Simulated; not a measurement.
# SiO2 with N on a O site: unfolded bands, part 2 of 3

How much of the parent's band structure survives the defect in SiO2 with N on a O site?

DFT, r2SCAN, plane-wave PAW, default files, scalar-relativistic.

So far: The host crystal; Relaxing the atoms.

### 3. Relaxing the atoms (continued)

Step by step:

```tsv
step	energy less that of the first step (eV)	largest force component (eV/Å)
1	0.0000	1.8464
2	-0.1335	1.1116
3	-0.2274	0.3352
4	-0.2270	0.4268
5	-0.2578	0.0737
6	-0.2616	0.0219
```

Relaxation step 4 was tried and not accepted.

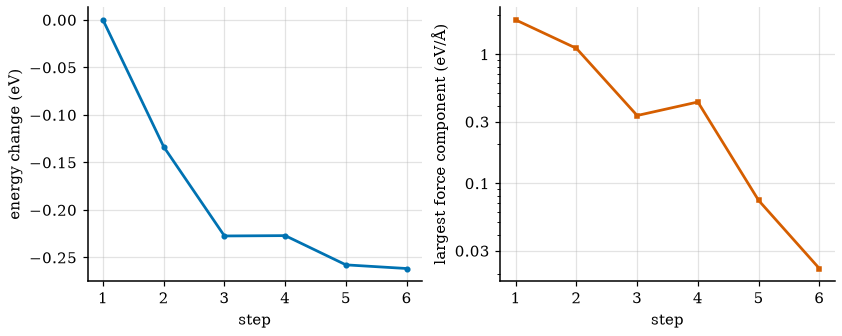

Energy and largest force along the relaxation.

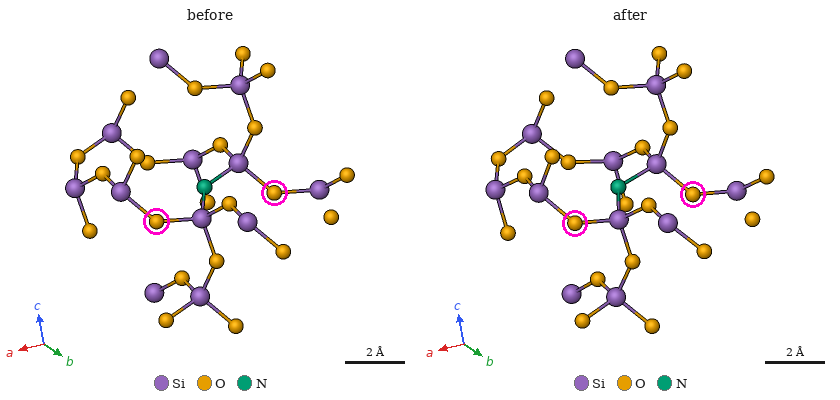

Before and after: the atoms that start within 5 Å of the centre. O22, which moves most, is ringed if it is among them. Bonds to atoms that aren't drawn are left out.

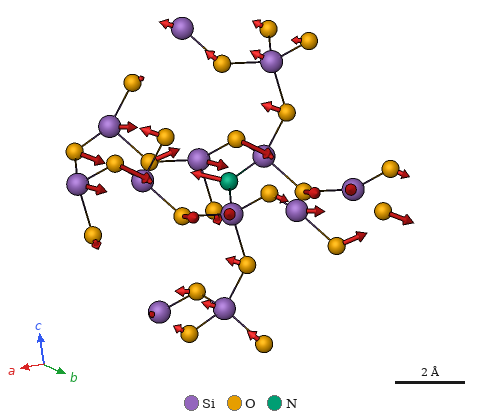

Displacements in the relaxation near the centre, exaggerated; the longest in the cell stands for 0.19 Å. Bonds to atoms that aren't drawn are left out.

The atoms that moved most (Å):

```tsv
atom	dx	dy	dz	length
O22	-0.095	0.038	0.161	0.191
O16	-0.124	0.009	-0.120	0.173
N18	0.131	0.005	0.045	0.139
O20	-0.099	0.003	-0.067	0.119
O24	-0.085	-0.074	-0.032	0.117
Si4	-0.083	-0.009	-0.058	0.102
O11	0.080	-0.001	0.045	0.092
Si8	-0.076	-0.021	-0.030	0.084
```

This step gave:

```yaml
free_energy: -14053.9698 eV
fermi_energy: 2.757 eV
gap_by_band_count: 1.775 eV
magnetization: 1 μB
absolute_magnetization: 1.097 μB
symmetry_operations: 1
```

The relaxation ends 11 meV an atom lower, with a largest force component of 0.022 eV/Å.

### 4. Unfolding onto the small cell

The supercell folds the bands of 4 small cells together. Projecting each state on the small cell's wave vectors undoes that and gives the initial-state part of what angle-resolved photoemission maps, without matrix elements.

Contents of input.yaml:

```yaml
crystal:
  lattice:
    - [2.37405, 2.37405, 3.744]
    - [-7.12215, 2.37405, 3.744]
    - [2.37405, -7.12215, 3.744]
  atoms:
    - { symbol: Si, position: [0.5003589771, 0.6216276391, 0.3733771451] }
    - { symbol: Si, position: [0.5110290569, 0.1307607145, 0.8775880393], spin: 0.3 }
    - { symbol: Si, position: [0.009591157, 0.1212406746, 0.3782774281] }
    - { symbol: Si, position: [-0.0174562016, 0.6297847489, 0.8720483265] }
    - { symbol: Si, position: [-0.0011833212, 0.4962487183, 0.4969968908] }
    - { symbol: Si, position: [-0.0003119431, 0.0016932215, 0.0003358233], spin: 0.3 }
    - { symbol: Si, position: [0.5096848277, -0.0047591769, 0.5015629884] }
    - { symbol: Si, position: [0.4857582457, 0.505981525, 0.0001834033] }
    - { symbol: O, position: [0.4337498802, 0.6259455698, 0.1890279403] }
    - { symbol: O, position: [0.4464027809, 0.1177720968, 0.6886150018], spin: 0.3 }
    - { symbol: O, position: [0.9526312955, 0.1187412163, 0.1906558682], spin: 0.3 }
    - { symbol: O, position: [0.9336877108, 0.6225884871, 0.681815322] }
    - { symbol: O, position: [0.4500386578, 0.8080942617, 0.4990513304] }
    - { symbol: O, position: [0.4313251373, 0.3175559625, 0.997302758], spin: 0.3 }
    - { symbol: O, position: [0.9460294604, 0.3089516462, 0.4991719219] }
    - { symbol: O, position: [0.9102135289, 0.8176001754, 0.9902650136], spin: 0.3 }
    - { symbol: O, position: [0.3082242054, 0.5002178066, 0.4352896638] }
    - { symbol: "N", position: [0.3320240477, -0.0099857168, 0.9399391031], spin: 0.3 }
    - { symbol: O, position: [0.8196846583, -0.0014628423, 0.4401977257] }
    - { symbol: O, position: [0.7927667302, 0.5067650293, 0.9326860754] }
    - { symbol: O, position: [0.8083988562, 0.5528059149, 0.371124151] }
    - { symbol: O, position: [0.8271699073, 0.0832806561, 0.8826290944], spin: 0.3 }
    - { symbol: O, position: [0.3194995671, 0.0592950376, 0.3804275586] }
    - { symbol: O, position: [0.2906827773, 0.5692566337, 0.8814314267] }
magnetization:
  spin_polarized: true
kpoints:
  mp_grid: { grid: [4, 4, 4] }
scf:
  occupations: { method: fermi_dirac, width: 0.02 }
  n_extra_bands: 18
hamiltonian:
  xc: r2scan
  pseudopotentials: { kind: paw }
output:
  forces: true
  stress: true
  dos:
    projected:
      site_lists:
        Si: [0, 1, 2, 3, 4, 5, 6, 7]
        O: [8, 9, 10, 11, 12, 13, 14, 15, 16, 18, 19, 20, 21, 22, 23]
        "N": [17]
    de: 0.05
    e_range: [-30, 12]
    method: { smearing: { sigma: 0.1, scheme: gaussian } }
  eigenstates:
    kpoints:
      - [0.0, 0.0, 0.0]
      - [0.05, -0.05, -0.05]
      - [0.1, -0.1, -0.1]
      - [0.15, -0.15, -0.15]
      - [0.2, -0.2, -0.2]
      - [0.25, -0.25, -0.25]
      # [... 34 more points ...]
      - [-0.38788925, 0.16366775, -0.38788925]
      - [-0.350519, 0.051557, -0.350519]
    e_range: [-7.0, 6.0]
    unfold: { supercell_matrix: [[1, 1, 1], [1, -1, -1], [-1, 1, -1]] }
```

Started as:

```bash
$ dft run input.yaml --threads 4 --pin off --max-ram 10240MiB --backend cpu --events-out ev --progress --plain --runs-dir out
```

Numbers of over 12 decimals in the logs are rounded to 6 here.

The program printed:

```text
[...]
Crystal: 24 atoms, lattice volume = 337.626 Å³
Basis set: ecut = 500 eV, 8585 PW (Γ), exchange–correlation on 160×256×256 points (64 copies of the dense FFT grid, shifted against one another)
Bands: 82, of which v1, the nominal top of the filled ones, is band 64 counted from 1 (63 counted from 0)
Symmetry: 1 space group operations
[...]
k-points: 36 of 64 (time reversal used)
[...]
Starting moments: Σ|m| = 2.4 μB on 8 of 24 sites
[...]
SCF iter   1: F=—  HF=-14063.450994 eV  |F-HF|=—  |Δ(HF+E_count)|=         —  Δρ=6.34e-2 (↑5.87e-2 ↓6.34e-2)  dr2=4.73e1  dr2_τ=1.55e0  dr2_m=4.31e-1  M=0.989 μB ∫|m|=1.107 μB  β_m=0.30  ethr=3.10e-3  ⟨swp⟩=7.0  Hψ=27673  notcnv=0  defer=84
[...]
SCF iter  16: F=-14053.969791 eV  HF=-14053.969791 eV  |F-HF|=2.78e-8  |Δ(HF+E_count)|=   1.71e-7  Δρ=1.89e-6 (↑1.77e-6 ↓1.89e-6)  dr2=2.33e-8  dr2_τ=3.70e-10  dr2_m=1.32e-9  M=1.000 μB ∫|m|=1.095 μB  ethr=7.87e-11  ⟨swp⟩=4.0  Hψ=17150  notcnv=0
SCF 1 converged in 16 iterations: F = -14053.969791 eV  dr2 = 2.33e-8
[...]
this state was not tested for a lower state beside it, because the mixer in use, unlike msr1, does not test its closes by its own steps (another_mixer; see scf.mixing.algorithm and scf.lower_state_search)
NSCF: frozen V_eff on 42 k-points
SCF converged after 16 iterations
Magnetization: 1.0000 μB (64.0000 up, 63.0000 down)
Absolute magnetization: 1.0973 μB (∫|ρ↑−ρ↓|, with the PAW one-centre terms)
[...]
Per-site moments (μB) at R_I (Å): [(-2.0723964753480925e-5, 0.665288), (-0.00206572, 0.665807), (5.76292384019594e-6, 0.665244), (8.375006204524022e-6, 0.664508), (-2.934021671170915e-6, 0.664975), (-0.00233984, 0.666147), (-1.162586345267232e-5, 0.664989), (0.000281747, 0.664319), (4.700961824968459e-6, 0.665478), (0.031548, 0.665805), (0.030355, 0.665244), (0.000190823, 0.664975), (0.000337827, 0.664989), (0.0083134, 0.665820), (0.000260521, 0.665686), (0.00426105, 0.664843), (1.4994060334041554e-5, 0.665288), (0.544514, 0.702469), (0.00114204, 0.665814), (0.000128143, 0.664366), (-7.784172708457277e-7, 0.666039), (0.012725, 0.666509), (0.000683913, 0.665497), (0.000402208, 0.664319)]
Free energy (F): -14053.969791 eV
[...]
Internal energy: -14053.969791 eV  (E = F + TS)
E sigma→0 (E₀):  -14053.969791 eV
Fermi energy:    2.757246 eV
[...]
--- Forces (eV/Å), atoms counted from 1 ---
  atom   1  Si    -0.00090925    -0.00873551    -0.00084406
  atom   2  Si     0.01574824     0.00077856     0.00508041
  atom   3  Si    -0.00226915     0.00123488     0.02085469
  atom   4  Si     0.00327808    -0.00599361    -0.02189088
  atom   5  Si    -0.00549188     0.01462140    -0.01410986
  atom   6  Si     0.00215373     0.00765275     0.00698589
  atom   7  Si    -0.00263616    -0.00058119    -0.00619739
  atom   8  Si     0.01338581    -0.00441386    -0.00223825
  atom   9  O     -0.00120017     0.00821140     0.00471681
  atom  10  O      0.00236224    -0.00586869    -0.00883794
  atom  11  O      0.00001365     0.01127326    -0.00625844
  atom  12  O      0.00278558    -0.00940314     0.00989187
  atom  13  O     -0.00389429    -0.00482881    -0.00051928
  atom  14  O     -0.00644939     0.00682897     0.00632428
  atom  15  O      0.00217170    -0.00557789     0.00189439
  atom  16  O     -0.00434481     0.00851044     0.00016846
  atom  17  O     -0.00004203    -0.00349538     0.00547008
  atom  18  N      0.01050247    -0.00607654     0.00089942
  atom  19  O     -0.00186935     0.00273333    -0.00480050
  atom  20  O     -0.00590983     0.00445870     0.00668027
  atom  21  O      0.00043900     0.00291792     0.00444892
  atom  22  O     -0.01075924    -0.01204414    -0.00897137
  atom  23  O     -0.00075819     0.00390576    -0.00596741
  atom  24  O     -0.00627618    -0.00618658     0.00726813
  max |Σ_I F_I| component: 7.80e-5 eV/Å
--- Stress (GPa, compression-positive) ---
        1.414697       0.026082       0.072520
        0.026107       1.996940       0.284799
        0.072501       0.284707       0.338170
  P = ⅓ Tr σ = 1.2499 GPa (12.499 kbar)
--- Band table (eV; the first three rows and the last of 72) ---
  k-point 0 ↑: bands = [... 60 lower, 0.6380, 0.7300, 0.8062, 1.4547, 7.5493, 10.0326, 10.1358, 10.3618, ... 14 higher]
  k-point 1 ↑: bands = [... 60 lower, 0.6442, 0.7122, 0.8034, 1.4492, 7.8124, 9.3945, 10.1344, 10.4543, ... 14 higher]
  k-point 2 ↑: bands = [... 60 lower, 0.6351, 0.6814, 0.8005, 1.4438, 8.4034, 8.6041, 10.2600, 10.3251, ... 14 higher]
  k-point 35 ↓: bands = [... 60 lower, 0.5886, 0.7126, 1.8062, 3.6477, 10.0684, 10.1407, 10.5117, 10.5840, ... 14 higher]
```

The job ended after 5.2 min (4 threads of Arm Neoverse V2, shared host; peak memory 2.8 GiB; 20 min of CPU time).

A gap read on the k-mesh alone can miss the band edges.

Numbers from this step:

```
pressure                                       : 1.250 GPa
gap on the k-mesh                              : 1.775 eV
zero of energy                                 : valence-band maximum
share of occupied states in no projected shell : 0.0121 of the occupied states in the window
```

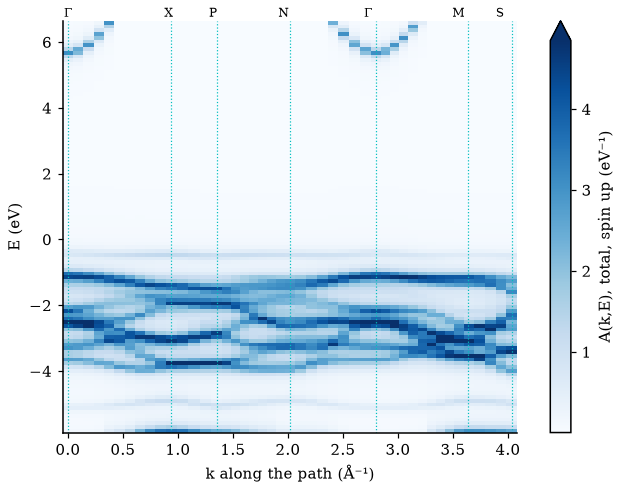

A(k,E), total, spin up over k along the path and E. Zero: valence-band maximum.

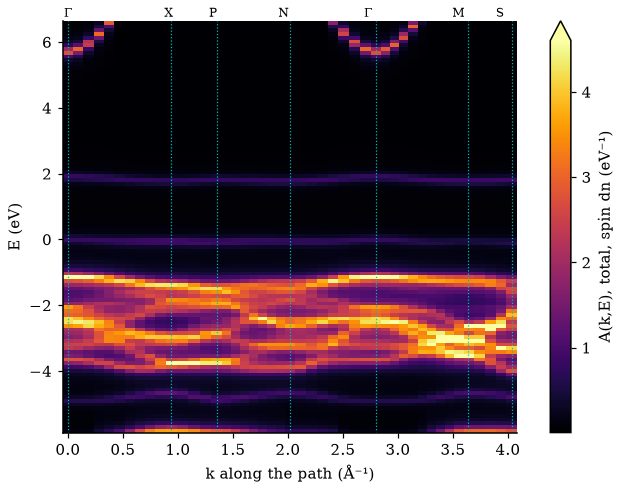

A(k,E), total, spin dn over k along the path and E. Zero: valence-band maximum.

Peaks of A(k,E) at the labelled points: for each region the eleven nearest the zero at most, each over 6 % of that point's highest, less those above the energy where the solved bands run out; weight and spread sum the levels within three half widths or 0.3 eV, so near peaks share levels. Peaks of the spectral function, the first 40 of 62 rows:

```tsv
point	weight on	E (eV)	A (1/eV)	weight near the peak	rms spread of levels (eV)
Γ	total	-5.08	0.726	0.326	0.091
Γ	total	-4.92	0.775	0.326	0.091
Γ	total	-3.66	5.532	1.938	0.095
Γ	total	-3.26	5.946	2.365	0.097
Γ	total	-2.52	10.19	4.362	0.094
Γ	total	-2.14	7.923	3.635	0.141
Γ	total	-1.14	9.226	3.648	0.094
Γ	total	-0.42	1.035	0.219	0
Γ	total	0	0.898	0.225	0
Γ	total	1.88	0.876	0.264	0
Γ	total	5.68	5.959	1.936	0.017
X	total	-4.9	1.521	0.67	0.108
X	total	-4.7	1.558	0.67	0.108
X	total	-3.78	9.893	3.621	0.072
X	total	-3.02	9.112	3.904	0.098
X	total	-1.92	8.175	3.857	0.141
X	total	-1.42	8.965	3.587	0.12
X	total	-0.46	1.462	0.373	0
X	total	-0.08	1.278	0.342	0
X	total	1.78	0.79	0.239	0
P	total	-5.04	1.418	0.609	0.095
P	total	-4.88	1.44	0.609	0.095
P	total	-3.76	10.15	3.652	0.079
P	total	-2.9	9.315	3.577	0.101
P	total	-1.98	8.466	3.669	0.104
P	total	-1.5	8.492	3.517	0.102
P	total	-0.5	1.298	0.323	0
P	total	-0.08	1.144	0.304	0
P	total	1.82	0.781	0.235	0
N	total	-4.7	1.167	0.484	0.108
N	total	-3.94	5.982	2.205	0.077
N	total	-3.26	7.577	3.435	0.116
N	total	-2.64	7.433	3.675	0.136
N	total	-2.46	6.713	3.72	0.144
N	total	-1.9	5.263	2.705	0.163
N	total	-1.48	6.622	3.761	0.15
N	total	-1.32	5.986	3.404	0.128
N	total	-0.46	1.159	0.28	0
N	total	-0.08	1.043	0.272	0
N	total	1.78	0.875	0.266	0
```

Edge weights, by row:

```tsv
state (among the solved points)	E (eV)	k1	k2	k3	weight
valence top	0	0.5	0.5	0	0.284
valence top	0	0	0.5	0.5	0.257
valence top	0	0.5	0	0.5	0.234
valence top	0	0	0	0	0.225
conduction bottom	1.775	0.5	0.5	0.5	0.28
conduction bottom	1.775	0	0.5	0	0.266
conduction bottom	1.775	0	0	0.5	0.239
conduction bottom	1.775	0.5	0	0	0.215
```

The DOS has structure finer than the step of the table below, so its rows give means over 2 eV, whole bins alone (the curve runs from -22.9 to 10.4 eV). Peaks (eV: height): total -19.2: 56.0, -6.0: 31.1, -3.1: 25.6, -1.3: 32.9; O 2p -6.0: 24.4, -3.1: 22.8, -2.0: 20.1, -1.3: 31.5; Si 3p -19.2: 10.6, -6.0: 5.99, -3.8: 2.31, 10.0: 9.78; N 2p -1.1: 2.30, -0.4: 3.27, 0.0: 3.48, 1.9: 3.42; Si 3s -20.7: 3.02, -20.0: 1.26, -8.9: 1.84, 10.0: 1.17.

Table of DOS by E, zero at the valence-band maximum; means over each step; values in states/eV/cell:

```tsv
E (eV)	total	O 2p	Si 3p	N 2p	Si 3s	O 2s	N 2s
-20	14.2	0.189	2.16	0.00590	1.10	10.6	0.00656
-18	0.280	0.00196	0.0532	8.1e-6	1.8e-4	0.223	0
-16	0.239	0.00375	0.0466	0.00405	0.0196	0.00685	0.157
-14	0.761	0.0177	0.152	0.0141	0.0738	0.0215	0.475
-12	0	0	0	0	0	0	1.3e-5
-10	1.71	1.15	0.0551	0.0119	0.431	0.0448	0.00595
-8	4.95	3.44	0.435	0.0670	0.740	0.180	0.0298
-6	8.68	6.58	1.65	0.165	0.0940	0.0630	0.00855
-4	11.6	9.64	0.879	0.414	0.0337	0.335	0.0251
-2	19.5	17.8	0.425	0.681	0.0308	0.238	0.0195
0	1.09	0.267	0.0276	0.729	0.00409	0.0112	0.0307
2	0.500	0.0543	0.0377	0.387	2.4e-4	0.00643	3.8e-5
4	0	0	0	0	0	0	0
6	0.587	0.0292	0.111	0.00217	0.218	0.107	0.00442
8	3.88	0.299	1.57	0.0186	0.674	0.583	0.0238
```

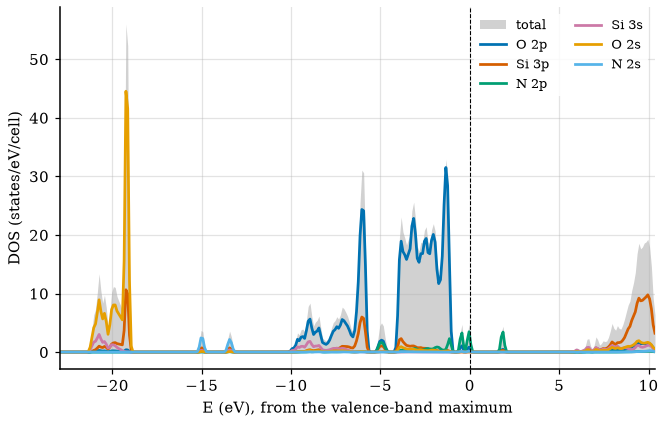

DOS against E.

Simulated valence spectra by photon energy, shown to 13 eV, since a deeper line would dwarf them at some energies; the 100 % can be that line's tail at the edge; this run's widths, added to any smearing of the DOS itself: Gaussian 0.1 eV, Lorentzian 0.05 eV plus 0.08 an eV of depth. The intensity by binding energy, zero at the valence-band maximum; values in % of the maximum within 13 eV:

```tsv
binding energy (eV)	21.2 eV	40.8 eV	1486.7 eV	5950 eV
0	14.9	11.7	16.3	13.9
2	73.0	73.2	82.6	49.1
4	37.5	38.2	68.6	54.0
6	44.9	45.6	61.6	35.5
8	11.5	12.0	48.6	66.2
10	4.18	4.48	26.3	38.9
12	-	0.939	14.1	17.8
```

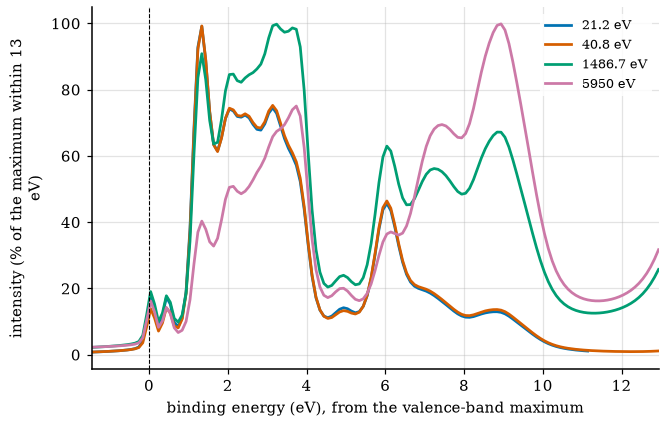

Intensity against binding energy.

(Part 2 of 3 ends here.)

[Logs are printed without paths, hosts, clocks, repeated set-up lines and the standing remarks that a program may print on its own settings, such as how far it seeks lower states.]

[Hosts, paths, dates, database ids (printed as entryN), source tags and the programs' standing remarks are cut or masked in the printed files.]

[Maps of the electrostatic potential energy from the program leave out the sawtooth potential of an applied field or a dipole correction, so their vacuum need not be flat; work functions include it.]
